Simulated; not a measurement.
# Ba: energies, forces and stress near the listed structure

A set of self-consistent runs on Ba under random distortions, further strains and shifts, swapped elements, distortions that keep the symmetry, to map its energy surface near the listed cell.

Program: an electronic-structure code. Level of theory: DFT PBEsol, scalar-relativistic, plane waves, PAW. These are calculated values, not measurements.

## 1. The starting structure

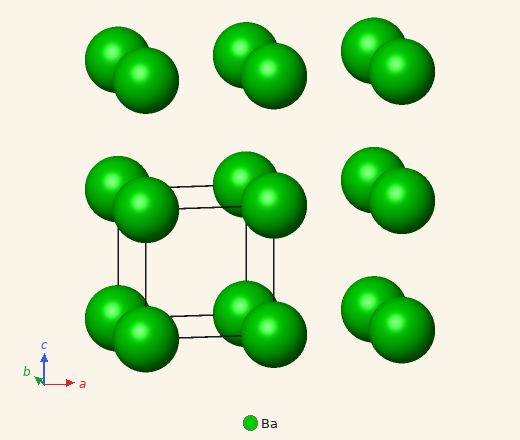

The starting structure, seen slightly off an axis (barium green). 2×1×2 cells are drawn. Atoms on the faces are drawn again on the opposite ones.

Structure file:

```
CELL_PARAMETERS angstrom
3.91772 0.00000 0.00000
0.00000 3.91772 0.00000
0.00000 0.00000 3.91772
ATOMIC_POSITIONS crystal
Ba 0.00000 0.00000 0.00000
```

The structure comes from the Materials Project (structure only).

## 2. A change within a subgroup

The change: strain xx, yy, zz, yz, xz, xy = -6.3, +2.7, +2.7, +0.0, +0.0, +0.0 %.

The input, input.yaml:

```yaml
crystal:
  lattice:
    - [3.6703920322, 0.0, 0.0]
    - [0.0, 4.0229866108, 0.0]
    - [0.0, 0.0, 4.0229866108]
  atoms:
    - { symbol: Ba, position: [0.0, 0.0, 0.0] }
basis:
  ecutwfc: 420
kpoints:
  mp_grid: { grid: [10, 10, 10] }
hamiltonian:
  xc: pbesol
scf:
  occupations: { method: gaussian, width: 0.1 }
output:
  forces: true
  stress: true
  eigenvalues: true
  populations: true
  write_density: true
  write_potential: true
  elf: true
  volumetric_format: npy
```

Run with:

```
$ dft run input.yaml --threads 1 --pin off --max-ram 1331MiB --backend cpu --events-out ev --progress --plain --runs-dir out
```

What it wrote, cut to the lines that bear on the results:

```text
Warning: RAYON_NUM_THREADS=1 ignored (pool sized by the plan → 1); use --threads N
[...]
Pseudopotentials: kind: paw
Pseudopotential: Ba, paw, valence charge 10, recommended cutoff 420 eV (normal), Ba.paw
Functional definition: PBEsol
[...]
Crystal: 1 atoms, lattice volume = 59.403 Å³
Basis set: ecut = 420 eV, 1157 PW (Γ), exchange–correlation on 50×54×54 points (8 copies of the dense FFT grid, shifted against one another)
Bands: 9, of which v1, the nominal top of the filled ones, is band 5 counted from 1 (4 counted from 0)
Symmetry: 16 space group operations
Space group: P4/mmm (ITA 123), of the structure as read, at distance tolerance 3.9e-5 Å
k-points: 126 of 1000
[...]
SCF iter   1: F=—  HF=-5862.278112 eV  |F-HF|=—  |Δ(HF+E_count)|=         —  Δρ=1.74e-3  dr2=3.41e-3  ethr=1.77e-3  ⟨swp⟩=7.4  Hψ=10934  notcnv=0
[...]
SCF iter   7: F=-5862.277462 eV  HF=-5862.277462 eV  |F-HF|=1.17e-8  |Δ(HF+E_count)|=   1.39e-7  Δρ=4.60e-6  dr2=1.81e-8  ethr=1.00e-9  ⟨swp⟩=6.7  Hψ=7408  notcnv=0
[...]
SCF converged after 7 iterations
Free energy (F): -5862.277462 eV
[...]
E sigma→0 (E₀):  -5862.274874 eV
Entropy (-TS):   -0.005176 eV (-5.176 meV/atom)
Fermi energy:    6.072722 eV
[...]
--- Forces (eV/Å), atoms counted from 1 ---
  atom   1  Ba    -0.00000000     0.00000000     0.00000000
[...]
--- Stress (GPa, compression-positive) ---
        1.577968      -0.000000       0.000000
       -0.000000      -1.479389       0.000000
        0.000000       0.000000      -1.479389
  P = ⅓ Tr σ = -0.4603 GPa (-4.603 kbar)
--- Band table (eV; the first three rows and the last of 126) ---
  k-point 0: bands = ["-23.0018", "-7.8500", "-7.8500", "-7.5563", "3.5054", "6.0356", "6.0838", "10.7489", "11.4526"]
[...]
--- Löwdin populations: 1 site ---
  site symbol       q [e]
     0     Ba      9.0467
  spilling = 0.095335 (of n_electrons = 10.000000)
```

Run time: 14 s. Hardware: 1 thread of an x86-64 CPU, shared host; peak memory 0.37 GiB.

By site:

```
atom  Löwdin electrons
 Ba1              9.05
```

The Löwdin counts miss 0.95 of the 10 electrons, which the atomic orbitals do not span, so they are no charges.

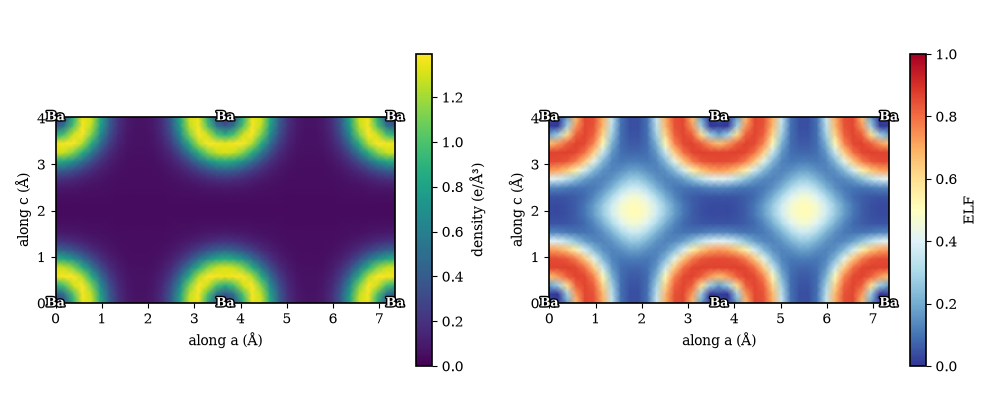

Density (left) and ELF (right) in a lattice plane of the grid's cell (edges 3.67 and 4.02 Å, at 0.000 of the third edge), which holds Ba. Only atoms in the plane are labelled. Both are smooth fields of the valence electrons: close to the nuclei they are not physical.

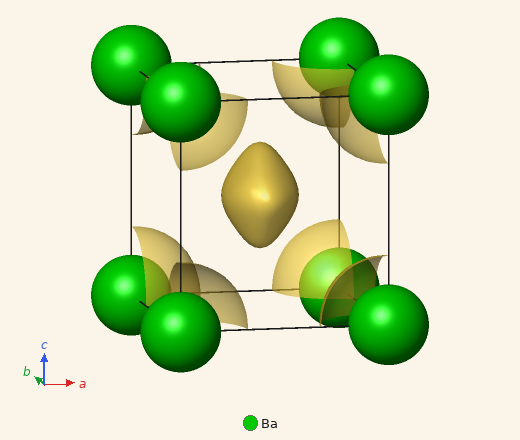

Surface of ELF = 0.65, drawn in one cell.

Outside the cores ELF peaks at 0.71 between the atoms, 3.2 Å from Ba.

## 3. Changed: xc revpbe, ecutwfc left out

The input, input.yaml:

```yaml
crystal:
  lattice:
    - [3.6703920322, 0.0, 0.0]
    - [0.0, 4.0229866108, 0.0]
    - [0.0, 0.0, 4.0229866108]
  atoms:
    - { symbol: Ba, position: [0.0, 0.0, 0.0] }
kpoints:
  mp_grid: { grid: [10, 10, 10] }
hamiltonian:
  xc: revpbe
scf:
  occupations: { method: gaussian, width: 0.1 }
output:
  forces: true
  eigenvalues: true
  stress: true
```

Run with:

```
$ dft run input.yaml --threads 1 --pin off --max-ram 1331MiB --backend cpu --events-out ev --progress --plain --runs-dir out
```

What it wrote, cut to the lines that bear on the results:

```text
Warning: RAYON_NUM_THREADS=1 ignored (pool sized by the plan → 1); use --threads N
[...]
Pseudopotentials: kind: paw
Pseudopotential: Ba, paw, valence charge 10, recommended cutoff 420 eV (normal), Ba.paw
Functional definition: revPBE
[...]
Crystal: 1 atoms, lattice volume = 59.403 Å³
Basis set: ecut = 420 eV, 1157 PW (Γ), exchange–correlation on 50×54×54 points (8 copies of the dense FFT grid, shifted against one another)
Bands: 9, of which v1, the nominal top of the filled ones, is band 5 counted from 1 (4 counted from 0)
Symmetry: 16 space group operations
Space group: P4/mmm (ITA 123), of the structure as read, at distance tolerance 3.9e-5 Å
k-points: 126 of 1000
[...]
SCF iter   1: F=—  HF=-5956.054768 eV  |F-HF|=—  |Δ(HF+E_count)|=         —  Δρ=2.39e-3  dr2=8.01e-3  ethr=1.77e-3  ⟨swp⟩=7.4  Hψ=10967  notcnv=0
[...]
SCF iter   6: F=-5956.055096 eV  HF=-5956.055096 eV  |F-HF|=5.61e-8  |Δ(HF+E_count)|=   3.83e-7  Δρ=1.07e-5  dr2=9.98e-8  ethr=1.00e-9  ⟨swp⟩=7.3  Hψ=8217  notcnv=0
[...]
SCF converged after 6 iterations
Free energy (F): -5956.055096 eV
[...]
E sigma→0 (E₀):  -5956.052927 eV
Entropy (-TS):   -0.004337 eV (-4.337 meV/atom)
Fermi energy:    6.278593 eV
[...]
--- Forces (eV/Å), atoms counted from 1 ---
  atom   1  Ba    -0.00000000     0.00000000     0.00000000
[...]
--- Stress (GPa, compression-positive) ---
        3.128166      -0.000000       0.000000
       -0.000000      -0.346746       0.000000
        0.000000       0.000000      -0.346746
  P = ⅓ Tr σ = 0.8116 GPa (8.116 kbar)
--- Band table (eV; the first three rows and the last of 126) ---
  k-point 0: bands = ["-22.8732", "-7.7595", "-7.7595", "-7.4776", "3.7496", "6.3133", "6.3503", "10.9032", "11.5815"]
[...]
```

Run time: 11 s. Hardware: 1 thread of an x86-64 CPU, shared host; peak memory 0.37 GiB.

| run | ending | energy change | pressure (GPa) | gap (eV) | force (eV/Å) | cycles | time |
| --- | --- | --- | --- | --- | --- | --- | --- |
| step 2 | converged | - | -0.5 | 0.00 | 0.00 | 7 | 14 s |
| variant | converged | not comparable | 0.8 | 0.00 | 0.00 | 6 | 11 s |

After a change of functional the difference of the totals has no physical meaning; the pressure goes from -0.5 to 0.8 GPa. At this fixed cell a higher pressure means that this functional prefers a larger volume than the reference.

## 4. A distortion that keeps the symmetry

What differs from the listed cell: strain xx, yy, zz, yz, xz, xy = +3.3, +3.3, +3.3, +0.0, +0.0, +0.0 %.

The input, input.yaml:

```yaml
crystal:
  lattice:
    - [4.0461794987, 0.0, 0.0]
    - [0.0, 4.0461794987, 0.0]
    - [0.0, 0.0, 4.0461794987]
  atoms:
    - { symbol: Ba, position: [0.0, 0.0, 0.0] }
basis:
  ecutwfc: 420
kpoints:
  mp_grid: { grid: [12, 12, 12] }
hamiltonian:
  xc: pbesol
scf:
  occupations: { method: gaussian, width: 0.1 }
output:
  forces: true
  stress: true
  eigenvalues: true
```

Run with:

```
$ dft run input.yaml --threads 1 --pin off --max-ram 1331MiB --backend cpu --events-out ev --progress --plain --runs-dir out
```

What it wrote, cut to the lines that bear on the results:

```text
Warning: RAYON_NUM_THREADS=1 ignored (pool sized by the plan → 1); use --threads N
[...]
Pseudopotentials: kind: paw
Pseudopotential: Ba, paw, valence charge 10, recommended cutoff 420 eV (normal), Ba.paw
Functional definition: PBEsol
[...]
Crystal: 1 atoms, lattice volume = 66.242 Å³
Basis set: ecut = 420 eV, 1309 PW (Γ), exchange–correlation on 60×60×60 points (8 copies of the dense FFT grid, shifted against one another)
Bands: 9, of which v1, the nominal top of the filled ones, is band 5 counted from 1 (4 counted from 0)
Symmetry: 48 space group operations
Space group: Pm-3m (ITA 221), of the structure as read, at distance tolerance 4.0e-5 Å
k-points: 84 of 1728
[...]
SCF iter   1: F=—  HF=-5862.279353 eV  |F-HF|=—  |Δ(HF+E_count)|=         —  Δρ=1.61e-3  dr2=3.41e-3  ethr=1.77e-3  ⟨swp⟩=7.4  Hψ=7342  notcnv=0
[...]
SCF iter   6: F=-5862.278497 eV  HF=-5862.278497 eV  |F-HF|=5.64e-8  |Δ(HF+E_count)|=   5.47e-7  Δρ=9.52e-6  dr2=7.92e-8  ethr=1.00e-9  ⟨swp⟩=4.3  Hψ=4750  notcnv=0
[...]
SCF converged after 6 iterations
Free energy (F): -5862.278497 eV
[...]
E sigma→0 (E₀):  -5862.277216 eV
Entropy (-TS):   -0.002562 eV (-2.562 meV/atom)
Fermi energy:    5.297057 eV
[...]
--- Forces (eV/Å), atoms counted from 1 ---
  atom   1  Ba     0.00000000    -0.00000000    -0.00000000
[...]
--- Stress (GPa, compression-positive) ---
       -1.091502       0.000000       0.000000
        0.000000      -1.091502       0.000000
        0.000000       0.000000      -1.091502
  P = ⅓ Tr σ = -1.0915 GPa (-10.915 kbar)
--- Band table (eV; the first three rows and the last of 84) ---
  k-point 0: bands = ["-23.9215", "-8.7882", "-8.7882", "-8.7882", "2.7112", "5.3463", "5.3463", "9.8502", "9.8502"]
[...]
```

Run time: 9.2 s. Hardware: 1 thread of an x86-64 CPU, shared host; peak memory 0.37 GiB.

## 5. A change within the space group

What differs from the listed cell: strain xx, yy, zz, yz, xz, xy = +2.5, +2.5, +2.5, +0.0, +0.0, +0.0 %.

Changes to input.yaml since step 4:

```diff
@@ -2,5 +2,5 @@
   lattice:
-    - [4.0461794987, 0.0, 0.0]
-    - [0.0, 4.0461794987, 0.0]
-    - [0.0, 0.0, 4.0461794987]
+    - [4.0161306051, 0.0, 0.0]
+    - [0.0, 4.0161306051, 0.0]
+    - [0.0, 0.0, 4.0161306051]
   atoms:
@@ -19 +19,2 @@
   eigenvalues: true
+  populations: true
```

Run with:

```
$ dft run input.yaml --threads 1 --pin off --max-ram 1331MiB --backend cpu --events-out ev --progress --plain --runs-dir out
```

What it wrote, cut to the lines that bear on the results:

```text
Warning: RAYON_NUM_THREADS=1 ignored (pool sized by the plan → 1); use --threads N
[...]
Pseudopotentials: kind: paw
Pseudopotential: Ba, paw, valence charge 10, recommended cutoff 420 eV (normal), Ba.paw
Functional definition: PBEsol
[...]
Crystal: 1 atoms, lattice volume = 64.777 Å³
Basis set: ecut = 420 eV, 1309 PW (Γ), exchange–correlation on 54×54×54 points (8 copies of the dense FFT grid, shifted against one another)
Bands: 9, of which v1, the nominal top of the filled ones, is band 5 counted from 1 (4 counted from 0)
Symmetry: 48 space group operations
Space group: Pm-3m (ITA 221), of the structure as read, at distance tolerance 4.0e-5 Å
k-points: 84 of 1728
[...]
SCF iter   1: F=—  HF=-5862.288950 eV  |F-HF|=—  |Δ(HF+E_count)|=         —  Δρ=1.64e-3  dr2=3.59e-3  ethr=1.77e-3  ⟨swp⟩=7.3  Hψ=7268  notcnv=0
[...]
SCF iter   7: F=-5862.288037 eV  HF=-5862.288037 eV  |F-HF|=3.91e-9  |Δ(HF+E_count)|=   9.11e-8  Δρ=2.43e-6  dr2=5.48e-9  ethr=1.00e-9  ⟨swp⟩=5.9  Hψ=4533  notcnv=0
[...]
SCF converged after 7 iterations
Free energy (F): -5862.288037 eV
[...]
E sigma→0 (E₀):  -5862.286897 eV
Entropy (-TS):   -0.002281 eV (-2.281 meV/atom)
Fermi energy:    5.457109 eV
[...]
--- Forces (eV/Å), atoms counted from 1 ---
  atom   1  Ba     0.00000000    -0.00000000    -0.00000000
[...]
--- Stress (GPa, compression-positive) ---
       -0.992859      -0.000000       0.000000
       -0.000000      -0.992859       0.000000
       -0.000000       0.000000      -0.992859
  P = ⅓ Tr σ = -0.9929 GPa (-9.929 kbar)
--- Band table (eV; the first three rows and the last of 84) ---
  k-point 0: bands = ["-23.7344", "-8.5847", "-8.5847", "-8.5847", "2.8631", "5.4937", "5.4937", "10.1113", "10.1113"]
[...]
--- Löwdin populations: 1 site ---
  site symbol       q [e]
     0     Ba      9.1046
  spilling = 0.089536 (of n_electrons = 10.000000)
```

Run time: 10 s. Hardware: 1 thread of an x86-64 CPU, shared host; peak memory 0.35 GiB.

Site by site:

```
atom  Löwdin electrons
 Ba1              9.10
```

The Löwdin counts miss 0.90 of the 10 electrons, which the atomic orbitals do not span, so they are no charges.

## 6. Changed: mp_grid.shift [0.5, 0.5, 0.5], dr2_threshold 1.0e-06

Changes to input.yaml since step 5:

```diff
@@ -10,3 +10,3 @@
 kpoints:
-  mp_grid: { grid: [12, 12, 12] }
+  mp_grid: { grid: [12, 12, 12], shift: [0.5, 0.5, 0.5] }
 hamiltonian:
@@ -15,6 +15,6 @@
   occupations: { method: gaussian, width: 0.1 }
+  convergence: { dr2_threshold: 1.0e-06 }
 output:
   forces: true
+  eigenvalues: true
   stress: true
-  eigenvalues: true
-  populations: true
```

Run with:

```
$ dft run input.yaml --threads 1 --pin off --max-ram 1331MiB --backend cpu --events-out ev --progress --plain --runs-dir out
```

What it wrote, cut to the lines that bear on the results:

```text
Warning: scf.convergence.dr2_threshold = 1e-6 eV is looser than this run's default, which is 1e-7 eV or tighter. The error in the forces grows as the threshold's square root, so leave the key out unless less accurate forces are enough
Warning: output.stress: scf.convergence.dr2_threshold = 1e-6 eV is looser than the 1e-10 eV advised for a printed stress (1e-10 eV for each atom of the cell: 1). What an SCF threshold leaves in a stress goes as its square root, and in the free energy as the threshold itself, and one [...]
Warning: RAYON_NUM_THREADS=1 ignored (pool sized by the plan → 1); use --threads N
[...]
Pseudopotentials: kind: paw
Pseudopotential: Ba, paw, valence charge 10, recommended cutoff 420 eV (normal), Ba.paw
Functional definition: PBEsol
[...]
Crystal: 1 atoms, lattice volume = 64.777 Å³
Basis set: ecut = 420 eV, 1309 PW (Γ), exchange–correlation on 54×54×54 points (8 copies of the dense FFT grid, shifted against one another)
Bands: 9, of which v1, the nominal top of the filled ones, is band 5 counted from 1 (4 counted from 0)
Symmetry: 48 space group operations
Space group: Pm-3m (ITA 221), of the structure as read, at distance tolerance 4.0e-5 Å
k-points: 56 of 1728
[...]
SCF iter   1: F=—  HF=-5862.289336 eV  |F-HF|=—  |Δ(HF+E_count)|=         —  Δρ=1.71e-3  dr2=3.97e-3  ethr=1.77e-3  ⟨swp⟩=7.5  Hψ=4952  notcnv=0
[...]
SCF iter   6: F=-5862.288320 eV  HF=-5862.288320 eV  |F-HF|=5.92e-8  |Δ(HF+E_count)|=   6.07e-7  Δρ=1.04e-5  dr2=8.79e-8  ethr=1.00e-8  ⟨swp⟩=6.5  Hψ=3471  notcnv=0
[...]
SCF converged after 6 iterations
Free energy (F): -5862.288320 eV
[...]
E sigma→0 (E₀):  -5862.287288 eV
Entropy (-TS):   -0.002065 eV (-2.065 meV/atom)
Fermi energy:    5.445220 eV
[...]
--- Forces (eV/Å), atoms counted from 1 ---
  atom   1  Ba    -0.00000000    -0.00000000     0.00000000
[...]
--- Stress (GPa, compression-positive) ---
       -0.966184       0.000000       0.000000
        0.000000      -0.966184       0.000000
        0.000000       0.000000      -0.966184
  P = ⅓ Tr σ = -0.9662 GPa (-9.662 kbar)
--- Band table (eV; the first three rows and the last of 56) ---
  k-point 0: bands = ["-23.7343", "-8.5980", "-8.5958", "-8.5958", "2.9386", "5.5408", "5.5408", "9.8549", "9.9600"]
[...]
```

Wall time 8.3 s (1 thread of an x86-64 CPU, shared host); peak memory 0.34 GiB.

| run | ending | energy change | pressure (GPa) | gap (eV) | force (eV/Å) | cycles | time |
| --- | --- | --- | --- | --- | --- | --- | --- |
| step 5 | converged | 0 | -1.0 | 0.00 | 0.00 | 7 | 10 s |
| variant | converged | -0.3 meV/atom | -1.0 | 0.07 | 0.00 | 6 | 8.3 s |

Changing the k-point mesh and convergence setting moves the energy by -0.3 meV/atom, and the mesh shows a spacing of 0.07 eV at the Fermi level, which on a coarse mesh need not be a gap. Sampling errors of the energy have no fixed sign. A gap read on a mesh depends on which points the mesh holds, and a coarse mesh shifts the density too.

## 7. One element swapped, cell strained: Ba → Ca, first probe

What differs from the listed cell: Ca takes all sites of Ba, and lengths are scaled by 0.891 as a first guess of the size; strain xx, yy, zz, yz, xz, xy = -0.9, -0.9, -0.9, +0.0, +0.0, +0.0 %.

The input, input.yaml:

```yaml
crystal:
  lattice:
    - [3.459518134, 0.0, 0.0]
    - [0.0, 3.459518134, 0.0]
    - [0.0, 0.0, 3.459518134]
  atoms:
    - { symbol: Ca, position: [0.0, 0.0, 0.0] }
basis:
  ecutwfc: 420
kpoints:
  mp_grid: { grid: [6, 6, 6] }
hamiltonian:
  xc: pbesol
scf:
  occupations: { method: gaussian, width: 0.1 }
output:
  forces: true
  stress: true
  eigenvalues: true
```

Run with:

```
$ dft run input.yaml --threads 1 --pin off --max-ram 1331MiB --backend cpu --events-out ev --progress --plain --runs-dir out
```

What it wrote, cut to the lines that bear on the results:

```text
Warning: RAYON_NUM_THREADS=1 ignored (pool sized by the plan → 1); use --threads N
[...]
Pseudopotentials: kind: paw
Pseudopotential: Ca, paw, valence charge 10, recommended cutoff 420 eV (normal), Ca.paw
Functional definition: PBEsol
[...]
Crystal: 1 atoms, lattice volume = 41.404 Å³
Basis set: ecut = 420 eV, 799 PW (Γ), exchange–correlation on 48×48×48 points (8 copies of the dense FFT grid, shifted against one another)
Bands: 9, of which v1, the nominal top of the filled ones, is band 5 counted from 1 (4 counted from 0)
Symmetry: 48 space group operations
Space group: Pm-3m (ITA 221), of the structure as read, at distance tolerance 3.5e-5 Å
k-points: 20 of 216
[...]
SCF iter   1: F=—  HF=-1793.348390 eV  |F-HF|=—  |Δ(HF+E_count)|=         —  Δρ=2.57e-3  dr2=4.22e-3  ethr=1.77e-3  ⟨swp⟩=5.8  Hψ=1426  notcnv=0
[...]
SCF iter   6: F=-1793.346533 eV  HF=-1793.346533 eV  |F-HF|=1.59e-12  |Δ(HF+E_count)|=  5.34e-11  Δρ=8.13e-8  dr2=1.28e-12  ethr=3.48e-12  ⟨swp⟩=1.3  Hψ=556  notcnv=0
[...]
SCF converged after 6 iterations
Free energy (F): -1793.346533 eV
[...]
E sigma→0 (E₀):  -1793.342952 eV
Entropy (-TS):   -0.007162 eV (-7.162 meV/atom)
Fermi energy:    4.717591 eV
[...]
--- Forces (eV/Å), atoms counted from 1 ---
  atom   1  Ca     0.00000000     0.00000000     0.00000000
[...]
--- Stress (GPa, compression-positive) ---
        0.273436       0.000000       0.000000
        0.000000       0.273436       0.000000
        0.000000       0.000000       0.273436
  P = ⅓ Tr σ = 0.2734 GPa (2.734 kbar)
--- Band table (eV; the first three rows and the last of 20) ---
  k-point 0: bands = ["-37.0783", "-18.0303", "-18.0303", "-18.0303", "0.9921", "5.6992", "5.6992", "9.1287", "9.1287"]
[...]
```

Run time: 2.1 s. Hardware: 1 thread of an x86-64 CPU, shared host; peak memory 0.28 GiB.

## 8. One element swapped, cell strained: Ba → Ca

Changes to input.yaml since step 7:

```diff
@@ -10,3 +10,3 @@
 kpoints:
-  mp_grid: { grid: [6, 6, 6] }
+  mp_grid: { grid: [12, 12, 12] }
 hamiltonian:
```

Run with:

```
$ dft run input.yaml --threads 1 --pin off --max-ram 1331MiB --backend cpu --events-out ev --progress --plain --runs-dir out
```

What it wrote, cut to the lines that bear on the results:

```text
Warning: RAYON_NUM_THREADS=1 ignored (pool sized by the plan → 1); use --threads N
[...]
Pseudopotentials: kind: paw
Pseudopotential: Ca, paw, valence charge 10, recommended cutoff 420 eV (normal), Ca.paw
Functional definition: PBEsol
[...]
Crystal: 1 atoms, lattice volume = 41.404 Å³
Basis set: ecut = 420 eV, 799 PW (Γ), exchange–correlation on 48×48×48 points (8 copies of the dense FFT grid, shifted against one another)
Bands: 9, of which v1, the nominal top of the filled ones, is band 5 counted from 1 (4 counted from 0)
Symmetry: 48 space group operations
Space group: Pm-3m (ITA 221), of the structure as read, at distance tolerance 3.5e-5 Å
k-points: 84 of 1728
[...]
SCF iter   1: F=—  HF=-1793.343252 eV  |F-HF|=—  |Δ(HF+E_count)|=         —  Δρ=2.53e-3  dr2=3.31e-3  ethr=1.77e-3  ⟨swp⟩=5.8  Hψ=6089  notcnv=0
[...]
SCF iter   6: F=-1793.342320 eV  HF=-1793.342320 eV  |F-HF|=2.05e-12  |Δ(HF+E_count)|=  1.86e-10  Δρ=2.03e-7  dr2=6.22e-12  ethr=1.38e-11  ⟨swp⟩=1.2  Hψ=2229  notcnv=0
[...]
SCF converged after 6 iterations
Free energy (F): -1793.342320 eV
[...]
E sigma→0 (E₀):  -1793.340057 eV
Entropy (-TS):   -0.004525 eV (-4.525 meV/atom)
Fermi energy:    4.925864 eV
[...]
--- Forces (eV/Å), atoms counted from 1 ---
  atom   1  Ca     0.00000000     0.00000000     0.00000000
[...]
--- Stress (GPa, compression-positive) ---
       -0.108839       0.000000      -0.000000
        0.000000      -0.108839       0.000000
        0.000000       0.000000      -0.108839
  P = ⅓ Tr σ = -0.1088 GPa (-1.088 kbar)
--- Band table (eV; the first three rows and the last of 84) ---
  k-point 0: bands = ["-37.0489", "-18.0033", "-18.0033", "-18.0033", "0.9964", "5.7164", "5.7164", "9.1488", "9.1488"]
[...]
```

It took 5.5 s on 1 thread of an x86-64 CPU, shared host; peak memory 0.31 GiB.

[end of part 1 of 2]
